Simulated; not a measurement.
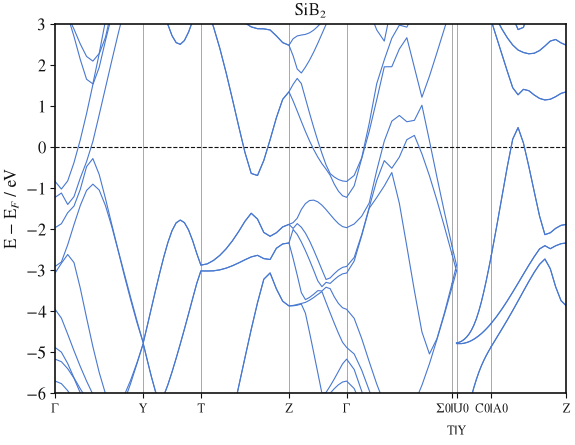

Band structure. Energies are counted from the Fermi level.

System: SiB₂, space group Fddd (No. 70), 6 atoms in the cell.

```cif
data_structure
_symmetry_space_group_name_H-M 'Fddd:1'
_symmetry_Int_Tables_number 70
_cell_length_a 4.5132
_cell_length_b 5.6283
_cell_length_c 8.5992
_cell_angle_alpha 90.000
_cell_angle_beta 90.000
_cell_angle_gamma 90.000
_cell_volume 218.44
loop_
_atom_site_label
_atom_site_type_symbol
_atom_site_symmetry_multiplicity
_atom_site_Wyckoff_symbol
_atom_site_fract_x
_atom_site_fract_y
_atom_site_fract_z
_atom_site_occupancy
Si1 Si 8 a 0.75000 0.75000 0.25000 1
B1 B 16 g 0.75000 0.25000 0.14906 1
```

Method: DFT PBE, scalar-relativistic, plane waves, PAW, no spin polarisation, 12×12×12 k mesh, 420 eV cutoff, Gaussian smearing of 0.1 eV.

Q: Is there a gap at the Fermi level?

A: A metal: 4 bands cross the Fermi level along this path.

Q: On which lines of the path do bands cross the Fermi level?

A: Bands cross the Fermi level on Γ–Y, T–Z, Z–Γ, Γ–Σ0 and A0–Z, and not on Y–T, U0–T and Y–C0.

The structure is an invented one, so it need not be a known or stable phase.

Timing: the PBE single point behind this (6 atoms in its input) took 97 s on one thread of Arm Neoverse V2, with a peak memory of 0.66 GiB. The command was `dft run input.yaml --threads 1 --pin off --max-ram 2560MiB --backend cpu --events-out ev --progress --plain --runs-dir out`. The host was shared, so the time is rough. The program was a development build.
